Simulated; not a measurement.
Run report: TiH$_{3}$ClO$_{3}$, molecular dynamics (part 1 of 3)

System: TiH$_{3}$ClO$_{3}$.
Method: RKS r2SCAN-d3bj/6-31G*.

The geometry comes from this level: PBE0-D4/def2-TZVP. Figures and captions count atoms from 1; the log counts them from 0 in places.

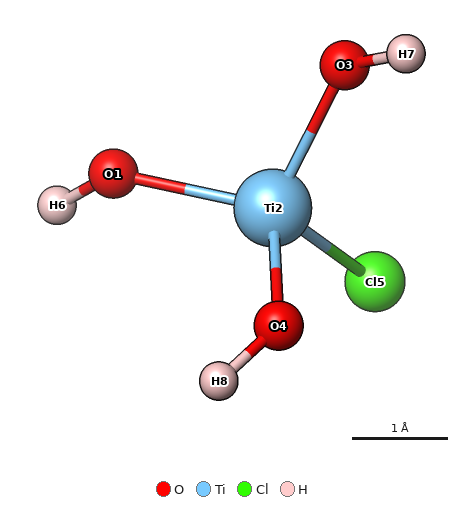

The starting structure (ball-and-stick view, seen at a tilt; atoms are numbered from 1 in the order of the input). Sticks mark near contacts. Bond lengths as drawn: Cl–Ti 2.22 Å, H–O 0.96 Å and O–Ti 1.78 to 1.79 Å.

**Key numbers**

```tsv
quantity	value
outcome	finished
mean temperature over the second half	620 K
trajectory	50 steps, 50 fs
ensemble	nve
temperature in the input	1000 K
time step	1 fs
potential energy (last step)	−41827.1228 eV
mean-field energy (last step)	−41827.0749 eV
dispersion energy (last step)	−0.0479 eV
SCF solution under orbital rotations (last step)	stable
largest force (length of the vector) (last step)	3.403 eV/Å
dipole moment (last step)	2.10 D
hardware	4 threads of Arm Neoverse V1, 23 GiB of memory available, shared host
wall time	2.3 min (CPU time 9 min)
peak memory	0.21 GiB
```

The program warns: the dispersion correction has no parameters fitted for this combination and takes those fitted for r2SCAN with other terms. So short a trajectory is not equilibrated.

**Input file**
```yaml
crystal:
  periodic: [false, false, false]
  atoms:
    - {symbol: O, position_ang: [-1.001044, 0.928869, 1.001603]}
    - {symbol: Ti, position_ang: [0.115048, 0.158886, -0.151283]}
    - {symbol: O, position_ang: [1.751788, 0.150454, 0.563352]}
    - {symbol: O, position_ang: [-0.377603, -1.513804, -0.511389]}
    - {symbol: Cl, position_ang: [0.081099, 1.319607, -2.043068]}
    - {symbol: H, position_ang: [-1.786796, 1.469835, 0.912729]}
    - {symbol: H, position_ang: [2.446350, -0.506798, 0.489346]}
    - {symbol: H, position_ang: [-1.136641, -2.064148, -0.317090]}
basis:
  gaussian: {orbitals: "6-31G*"}
hamiltonian: {xc: {name: r2SCAN}, dispersion: d3bj}
md: {timestep: 1 fs, n_steps: 50, ensemble: nve, temperature: 1000, initial_velocities: maxwell_boltzmann, seed: 765}
```

Run as:
```bash
dft run in.yaml --threads 4 --pin off --events-out ev --progress --plain --max-ram 10444MiB
```

**Log**
```
Warning: the engine holds no damping parameters fitted to this dispersion correction and functional, so the run takes those fitted to r2scan beside the three-body term, which d3bj leaves out (hamiltonian.dispersion, under Limitations)
Functional definition: r2SCAN
  name "r2SCAN"
  cite "Furness, Kaplan, Ning, Perdew & Sun, J. Phys. Chem. Lett. 11, 8208 (2020) doi:10.1021/acs.jpclett.0c02405"
  cite "Furness, Kaplan, Ning, Perdew & Sun, J. Phys. Chem. Lett. 11, 9248 (2020) doi:10.1021/acs.jpclett.0c03077"
  parent r2scan
  parameter k0 = 0.174
  parameter k1 = 0.065
  parameter a1 = 4.9479
  exchange = r2scan_x(k0 = k0, k1 = k1, a1 = a1)
  correlation = r2scan_c
1178 factors; their error is unknown
mean field evaluation 1: about -41810.2182 eV, gradient 9.9e1 eV
mean field evaluation 2: about -41320.3241 eV, gradient 4.9e2 eV
mean field evaluation 4: about -41819.9065 eV, gradient 6.3e1 eV
mean field evaluation 8: about -41827.5322 eV, gradient 8.8e-1 eV
mean field evaluation 16: about -41827.4883 eV, gradient 6.1e-4 eV
mean field -41827.48827677 eV, -1537.1318424816 hartree, gradient 2.7e-5 eV, S^2 0.000000; 0 other end points of the search recorded, 0 dependent functions left out
the calculation of the forces begins
reference -41827.48830864 eV, -1537.1318436525 hartree; 33, 33 occupied and 73, 73 virtual orbitals, 1178 factors
md step     0: t =     0.00 fs  T =  1000.0 K  F+E_penalty+E_count = -41827.53631561 eV  E_kin = 0.775560 eV  conserved = -41826.76075561 eV  (30 SCF iters)
these checks for a lower state are left out or cut short: starts, cluster_reference, orbital_swaps, neighbouring_geometries, increment
1178 factors; their error is unknown
mean field -41827.44831840 eV, -1537.1303740384 hartree, gradient 1.5e-5 eV, S^2 0.000000; 0 other end points of the search recorded, 0 dependent functions left out
the calculation of the forces begins
reference -41827.44835025 eV, -1537.1303752090 hartree; 33, 33 occupied and 73, 73 virtual orbitals, 1178 factors
md step     1: t =     1.00 fs  T =   955.3 K  F+E_penalty+E_count = -41827.49626879 eV  E_kin = 0.740871 eV  conserved = -41826.75539735 eV  (33 SCF iters, 3 dispersion substeps)
[... from here on the SCF iterations and repeated set-up lines of each step are left out, up to the last step ...]
md step     2: t =     2.00 fs  T =   912.8 K  F+E_penalty+E_count = -41827.46186540 eV  E_kin = 0.707962 eV  conserved = -41826.75390355 eV  (33 SCF iters, 3 dispersion substeps)
md step     3: t =     3.00 fs  T =   896.8 K  F+E_penalty+E_count = -41827.45430296 eV  E_kin = 0.695546 eV  conserved = -41826.75875672 eV  (34 SCF iters, 3 dispersion substeps)
md step     4: t =     4.00 fs  T =   845.7 K  F+E_penalty+E_count = -41827.41444346 eV  E_kin = 0.655863 eV  conserved = -41826.75858044 eV  (34 SCF iters, 3 dispersion substeps)
md step     5: t =     5.00 fs  T =   756.1 K  F+E_penalty+E_count = -41827.34208517 eV  E_kin = 0.586417 eV  conserved = -41826.75566842 eV  (35 SCF iters, 3 dispersion substeps)
md step     6: t =     6.00 fs  T =   679.6 K  F+E_penalty+E_count = -41827.28084584 eV  E_kin = 0.527078 eV  conserved = -41826.75376830 eV  (33 SCF iters, 3 dispersion substeps)
md step     7: t =     7.00 fs  T =   651.5 K  F+E_penalty+E_count = -41827.25973421 eV  E_kin = 0.505262 eV  conserved = -41826.75447248 eV  (34 SCF iters, 3 dispersion substeps)
md step     8: t =     8.00 fs  T =   651.4 K  F+E_penalty+E_count = -41827.26363808 eV  E_kin = 0.505211 eV  conserved = -41826.75842672 eV  (35 SCF iters, 3 dispersion substeps)
md step     9: t =     9.00 fs  T =   615.9 K  F+E_penalty+E_count = -41827.23606931 eV  E_kin = 0.477664 eV  conserved = -41826.75840495 eV  (35 SCF iters, 3 dispersion substeps)
md step    10: t =    10.00 fs  T =   550.2 K  F+E_penalty+E_count = -41827.17930955 eV  E_kin = 0.426748 eV  conserved = -41826.75256178 eV  (33 SCF iters, 3 dispersion substeps)
md step    11: t =    11.00 fs  T =   531.8 K  F+E_penalty+E_count = -41827.16648786 eV  E_kin = 0.412416 eV  conserved = -41826.75407210 eV  (34 SCF iters, 3 dispersion substeps)
md step    12: t =    12.00 fs  T =   546.9 K  F+E_penalty+E_count = -41827.18250965 eV  E_kin = 0.424118 eV  conserved = -41826.75839162 eV  (34 SCF iters, 3 dispersion substeps)
md step    13: t =    13.00 fs  T =   532.8 K  F+E_penalty+E_count = -41827.17066993 eV  E_kin = 0.413197 eV  conserved = -41826.75747256 eV  (34 SCF iters, 3 dispersion substeps)
md step    14: t =    14.00 fs  T =   498.9 K  F+E_penalty+E_count = -41827.14173334 eV  E_kin = 0.386935 eV  conserved = -41826.75479868 eV  (35 SCF iters, 3 dispersion substeps)
md step    15: t =    15.00 fs  T =   495.5 K  F+E_penalty+E_count = -41827.13744583 eV  E_kin = 0.384293 eV  conserved = -41826.75315302 eV  (34 SCF iters, 3 dispersion substeps)
md step    16: t =    16.00 fs  T =   548.4 K  F+E_penalty+E_count = -41827.18071853 eV  E_kin = 0.425349 eV  conserved = -41826.75536950 eV  (34 SCF iters, 3 dispersion substeps)
md step    17: t =    17.00 fs  T =   613.2 K  F+E_penalty+E_count = -41827.23544204 eV  E_kin = 0.475587 eV  conserved = -41826.75985509 eV  (34 SCF iters, 3 dispersion substeps)
md step    18: t =    18.00 fs  T =   620.7 K  F+E_penalty+E_count = -41827.23939272 eV  E_kin = 0.481425 eV  conserved = -41826.75796808 eV  (34 SCF iters, 3 dispersion substeps)
md step    19: t =    19.00 fs  T =   601.3 K  F+E_penalty+E_count = -41827.21874102 eV  E_kin = 0.466325 eV  conserved = -41826.75241590 eV  (34 SCF iters, 3 dispersion substeps)
md step    20: t =    20.00 fs  T =   630.5 K  F+E_penalty+E_count = -41827.24437063 eV  E_kin = 0.489023 eV  conserved = -41826.75534808 eV  (34 SCF iters, 3 dispersion substeps)
md step    21: t =    21.00 fs  T =   673.8 K  F+E_penalty+E_count = -41827.28198149 eV  E_kin = 0.522560 eV  conserved = -41826.75942106 eV  (34 SCF iters, 3 dispersion substeps)
md step    22: t =    22.00 fs  T =   666.1 K  F+E_penalty+E_count = -41827.27475292 eV  E_kin = 0.516599 eV  conserved = -41826.75815430 eV  (35 SCF iters, 3 dispersion substeps)
md step    23: t =    23.00 fs  T =   624.5 K  F+E_penalty+E_count = -41827.23912777 eV  E_kin = 0.484346 eV  conserved = -41826.75478223 eV  (34 SCF iters, 3 dispersion substeps)
md step    24: t =    24.00 fs  T =   609.7 K  F+E_penalty+E_count = -41827.22620290 eV  E_kin = 0.472880 eV  conserved = -41826.75332329 eV  (34 SCF iters, 3 dispersion substeps)
md step    25: t =    25.00 fs  T =   642.6 K  F+E_penalty+E_count = -41827.25521123 eV  E_kin = 0.498351 eV  conserved = -41826.75686059 eV  (34 SCF iters, 3 dispersion substeps)
md step    26: t =    26.00 fs  T =   662.0 K  F+E_penalty+E_count = -41827.27411260 eV  E_kin = 0.513447 eV  conserved = -41826.76066570 eV  (35 SCF iters, 3 dispersion substeps)
md step    27: t =    27.00 fs  T =   611.3 K  F+E_penalty+E_count = -41827.23130396 eV  E_kin = 0.474098 eV  conserved = -41826.75720551 eV  (35 SCF iters, 3 dispersion substeps)
md step    28: t =    28.00 fs  T =   546.5 K  F+E_penalty+E_count = -41827.17588122 eV  E_kin = 0.423874 eV  conserved = -41826.75200721 eV  (35 SCF iters, 3 dispersion substeps)
md step    29: t =    29.00 fs  T =   541.0 K  F+E_penalty+E_count = -41827.17551307 eV  E_kin = 0.419577 eV  conserved = -41826.75593565 eV  (33 SCF iters, 3 dispersion substeps)
md step    30: t =    30.00 fs  T =   544.1 K  F+E_penalty+E_count = -41827.18178268 eV  E_kin = 0.421976 eV  conserved = -41826.75980679 eV  (34 SCF iters, 3 dispersion substeps)
md step    31: t =    31.00 fs  T =   493.6 K  F+E_penalty+E_count = -41827.14022239 eV  E_kin = 0.382822 eV  conserved = -41826.75740004 eV  (33 SCF iters, 3 dispersion substeps)
md step    32: t =    32.00 fs  T =   427.4 K  F+E_penalty+E_count = -41827.08453985 eV  E_kin = 0.331505 eV  conserved = -41826.75303507 eV  (33 SCF iters, 3 dispersion substeps)
md step    33: t =    33.00 fs  T =   420.9 K  F+E_penalty+E_count = -41827.07895582 eV  E_kin = 0.326463 eV  conserved = -41826.75249280 eV  (33 SCF iters, 3 dispersion substeps)
md step    34: t =    34.00 fs  T =   481.2 K  F+E_penalty+E_count = -41827.13017635 eV  E_kin = 0.373235 eV  conserved = -41826.75694145 eV  (34 SCF iters, 3 dispersion substeps)
md step    35: t =    35.00 fs  T =   533.8 K  F+E_penalty+E_count = -41827.17379522 eV  E_kin = 0.414025 eV  conserved = -41826.75976997 eV  (34 SCF iters, 3 dispersion substeps)
md step    36: t =    36.00 fs  T =   535.9 K  F+E_penalty+E_count = -41827.17100473 eV  E_kin = 0.415622 eV  conserved = -41826.75538292 eV  (34 SCF iters, 3 dispersion substeps)
md step    37: t =    37.00 fs  T =   555.4 K  F+E_penalty+E_count = -41827.18222510 eV  E_kin = 0.430721 eV  conserved = -41826.75150414 eV  (33 SCF iters, 3 dispersion substeps)
md step    38: t =    38.00 fs  T =   643.1 K  F+E_penalty+E_count = -41827.25592568 eV  E_kin = 0.498800 eV  conserved = -41826.75712608 eV  (32 SCF iters, 3 dispersion substeps)
md step    39: t =    39.00 fs  T =   721.5 K  F+E_penalty+E_count = -41827.32013874 eV  E_kin = 0.559528 eV  conserved = -41826.76061085 eV  (33 SCF iters, 3 dispersion substeps)
md step    40: t =    40.00 fs  T =   731.6 K  F+E_penalty+E_count = -41827.32480208 eV  E_kin = 0.567387 eV  conserved = -41826.75741526 eV  (33 SCF iters, 3 dispersion substeps)
md step    41: t =    41.00 fs  T =   723.5 K  F+E_penalty+E_count = -41827.31475864 eV  E_kin = 0.561151 eV  conserved = -41826.75360738 eV  (32 SCF iters, 3 dispersion substeps)
md step    42: t =    42.00 fs  T =   761.3 K  F+E_penalty+E_count = -41827.34520740 eV  E_kin = 0.590441 eV  conserved = -41826.75476680 eV  (33 SCF iters, 3 dispersion substeps)
md step    43: t =    43.00 fs  T =   823.9 K  F+E_penalty+E_count = -41827.39846556 eV  E_kin = 0.638969 eV  conserved = -41826.75949612 eV  (33 SCF iters, 3 dispersion substeps)
md step    44: t =    44.00 fs  T =   830.9 K  F+E_penalty+E_count = -41827.40521995 eV  E_kin = 0.644450 eV  conserved = -41826.76077034 eV  (33 SCF iters, 3 dispersion substeps)
md step    45: t =    45.00 fs  T =   765.7 K  F+E_penalty+E_count = -41827.34881690 eV  E_kin = 0.593842 eV  conserved = -41826.75497457 eV  (33 SCF iters, 3 dispersion substeps)
md step    46: t =    46.00 fs  T =   714.8 K  F+E_penalty+E_count = -41827.30710233 eV  E_kin = 0.554354 eV  conserved = -41826.75274816 eV  (33 SCF iters, 3 dispersion substeps)
md step    47: t =    47.00 fs  T =   708.8 K  F+E_penalty+E_count = -41827.30840376 eV  E_kin = 0.549683 eV  conserved = -41826.75872093 eV  (34 SCF iters, 3 dispersion substeps)
md step    48: t =    48.00 fs  T =   666.4 K  F+E_penalty+E_count = -41827.27671850 eV  E_kin = 0.516835 eV  conserved = -41826.75988380 eV  (34 SCF iters, 3 dispersion substeps)
md step    49: t =    49.00 fs  T =   565.3 K  F+E_penalty+E_count = -41827.19400170 eV  E_kin = 0.438397 eV  conserved = -41826.75560427 eV  (34 SCF iters, 3 dispersion substeps)
these checks for a lower state are left out or cut short: starts, cluster_reference, orbital_swaps, neighbouring_geometries, increment
1178 factors; their error is unknown
mean field -41827.07484323 eV, -1537.1166490790 hartree, gradient 8.5e-6 eV, S^2 0.000000; 0 other end points of the search recorded, 0 dependent functions left out
the calculation of the forces begins
reference -41827.07487530 eV, -1537.1166502578 hartree; 33, 33 occupied and 73, 73 virtual orbitals, 1178 factors
1178 factors; their error is unknown
mean field evaluation 416: about -41809.4843 eV, gradient 9.9e1 eV
mean field -41827.07484323 eV, -1537.1166490790 hartree, gradient 8.4e-6 eV, S^2 0.000000; 1 other end points of the search recorded, 0 dependent functions left out
the calculation of the forces begins
reference -41827.07487530 eV, -1537.1166502578 hartree; 33, 33 occupied and 73, 73 virtual orbitals, 1178 factors
md step    50: t =    50.00 fs  T =   477.5 K  F+E_penalty+E_count = -41827.12277070 eV  E_kin = 0.370364 eV  conserved = -41826.75240690 eV  (32 SCF iters, 3 dispersion substeps)
```

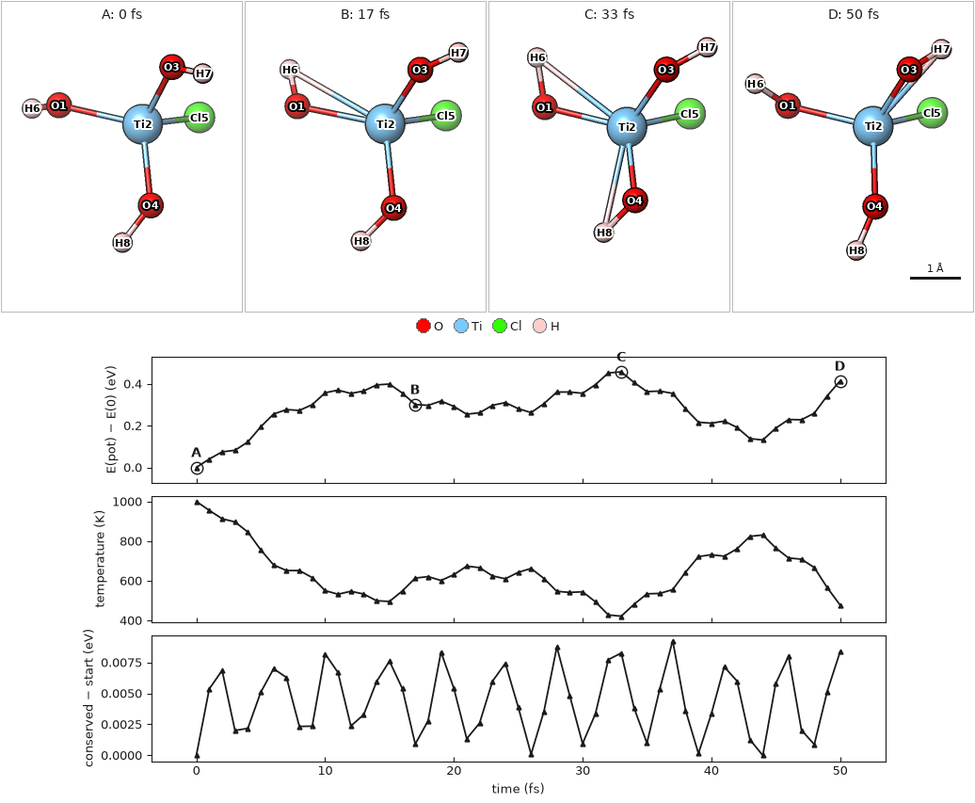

Frames of the molecular dynamics (ball-and-stick, seen at a tilt) above the curves, on which the letters mark them. The trajectory kept here has 51 frames over 50 fs. The temperature starts at 1000 K, ranges from 421 to 1000 K and averages 620 K over the second half. The potential energy ends 0.414 eV above its first value. The conserved quantity stays within 0.0093 eV. After an unweighted best fit of the last frame on the first, the root-mean-square displacement is 0.61 Å, and H7 has moved furthest (1.02 Å).

```
Total energy: -41827.12280278 eV, -1537.1184115601 hartree
Atom 0 at    -1.061812     0.930006     1.005186 Å, force     0.523072    -0.173686     1.748921 eV/Å
Atom 1 at     0.058858     0.147945    -0.184018 Å, force    -2.546915    -2.169694     0.618806 eV/Å
Atom 2 at     1.708071     0.192058     0.378518 Å, force     0.544850    -0.536360     0.976185 eV/Å
Atom 3 at    -0.389145    -1.669300    -0.295520 Å, force     0.433474     1.558557    -0.147746 eV/Å
Atom 4 at     0.196414     1.369142    -2.022946 Å, force    -0.142570     0.145490    -0.444774 eV/Å
Atom 5 at    -0.988580     0.954846     2.024951 Å, force    -0.055003    -0.039695    -2.293887 eV/Å
Atom 6 at     2.127203     0.766455    -0.257871 Å, force     1.046024     0.732797    -0.520554 eV/Å
Atom 7 at    -1.161289    -2.255251    -0.384737 Å, force     0.197069     0.482591     0.063049 eV/Å
Dipole moment:    -0.126609    -0.130584     0.397410 e Å
```

**Trajectory as extended XYZ (Å, eV, eV/Å), 51 frames, from step=0 to step=50**
```
8
Properties=species:S:1:pos:R:3:forces:R:3 step=0 time_fs=0.0 energy=-41827.53632 temperature=1000.0
O    -1.0010    0.9289    1.0016    0.4218  -0.2845   0.0953
Ti    0.1150    0.1589   -0.1513   -0.0316  -0.1935   0.2263
O     1.7518    0.1505    0.5634   -0.3369   0.3980   0.0913
O    -0.3776   -1.5138   -0.5114    0.4321   0.2566  -0.1393
Cl    0.0811    1.3196   -2.0431   -0.0125   0.1403  -0.2172
H    -1.7868    1.4698    0.9127   -0.3755   0.2691  -0.1021
H     2.4463   -0.5068    0.4893    0.2924  -0.3599  -0.0809
H    -1.1366   -2.0641   -0.3171   -0.3898  -0.2262   0.1266
8
Properties=species:S:1:pos:R:3:forces:R:3 step=1 time_fs=1.0 energy=-41827.49627 temperature=955.3
O    -1.0118    0.9295    1.0085    1.7592  -1.3155   0.0138
Ti    0.1169    0.1610   -0.1501   -0.5355  -0.5082   0.2086
O     1.7465    0.1489    0.5562    0.4761  -0.1433   0.1064
O    -0.3783   -1.5293   -0.5082    0.6729   0.7226  -0.1036
Cl    0.0841    1.3228   -2.0460   -0.0074   0.0981  -0.1396
H    -1.7433    1.5041    0.9308   -1.5018   1.1847  -0.2203
H     2.4839   -0.4863    0.4800   -0.3776   0.2143  -0.0230
H    -1.1432   -2.0714   -0.3230   -0.4859  -0.2526   0.1577
```
